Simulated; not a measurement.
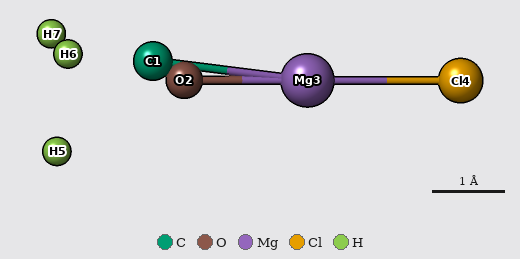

*The input geometry (ball-and-stick view, seen on its broad side; atoms are numbered from 1 in the order of the input). Sticks mark near contacts.*

## Single-point calculation of CH$_{3}$ClMgO

System: CH$_{3}$ClMgO.
Method: RKS PBE0-DH/def2-mTZVPP.

Some settings of this run were made unusual or wrong on purpose. The geometry comes from this level: PBE0-D4/def2-TZVP.

Input file
```yaml
crystal:
  periodic: [false, false, false]
  atoms:
    - {symbol: C, position_ang: [0.226251, 0.165777, 0.275539]}
    - {symbol: O, position_ang: [-0.073749, -0.134223, -0.024461]}
    - {symbol: Mg, position_ang: [-0.998381, -1.606303, -0.215055]}
    - {symbol: Cl, position_ang: [-2.149151, -3.437917, -0.452319]}
    - {symbol: H, position_ang: [0.813984, 1.533335, -0.832625]}
    - {symbol: H, position_ang: [0.157342, 1.734498, 0.797996]}
    - {symbol: H, position_ang: [1.652109, 0.820063, 0.552808]}
basis:
  gaussian: {orbitals: def2-mTZVPP}
hamiltonian: {xc: {name: PBE0-DH}}
scf: {lower_state_search: off}
```

Launched with:
```bash
dft run in.yaml --threads 4 --pin off --events-out ev --progress --plain --max-ram 10444MiB
```

Log
```
Functional definition: PBE0-DH
  name "PBE0-DH"
  cite "Brémond & Adamo, J. Chem. Phys. 135, 024106 (2011) doi:10.1063/1.3604569"
  cite "Perdew, Burke & Ernzerhof, Phys. Rev. Lett. 77, 3865 (1996) doi:10.1103/PhysRevLett.77.3865"
  parameter a = 1/2
  parameter c = 1/8
  exchange = (1 - a)*pbe_x + a*exact_x
  correlation = (1 - c)*pbe_c + c*(mp2_os + mp2_ss)
these checks for a lower state are left out or cut short: stability, starts, cluster_reference, orbital_swaps, neighbouring_geometries, increment
918 factors; integrals over basis functions are off by at most 1.0e-3 eV
mean field evaluation 1: about -20925.3918 eV, gradient 1.0e2 eV
mean field evaluation 2: about -20925.3929 eV, gradient 1.0e2 eV
mean field evaluation 4: about -20938.9961 eV, gradient 2.3e1 eV
mean field evaluation 8: about -20940.8417 eV, gradient 7.5e-1 eV
mean field evaluation 16: about -20940.8436 eV, gradient 4.2e-3 eV
mean field -20940.84356754 eV, -769.5618068935 hartree, gradient 2.1e-6 eV, S^2 0.000000; 0 other end points of the search recorded, 0 dependent functions left out
8 core orbitals not correlated: weight in the atoms' cores, before any rotation towards them, 0.998 or more for the frozen orbitals, at most 0.001 for the correlated occupied ones
reference -20940.84358966 eV, -769.5618077063 hartree; 15, 15 occupied and 76, 76 virtual orbitals, 918 factors
second order -19.05010296 eV of doubles, -0.00000000 eV of singles
Total energy: -20943.22485253 eV, -769.6493175027 hartree
Checks for a lower state left out: stability, starts, cluster_reference, orbital_swaps, neighbouring_geometries, increment
```

Outcome

- outcome: converged
- total energy: −20943.2249 eV
- mean-field energy: −20940.8436 eV
- hardware: 4 threads of Intel Xeon, 31 GiB of memory available, shared host
- wall time: 0.55 s (CPU time 1.7 s)
- peak memory: 0.35 GiB

Diagnosis

A setting was made wrong on purpose: two atoms are placed far too close. The run converged all the same; its numbers are those of the faulty input and shouldn't be used.
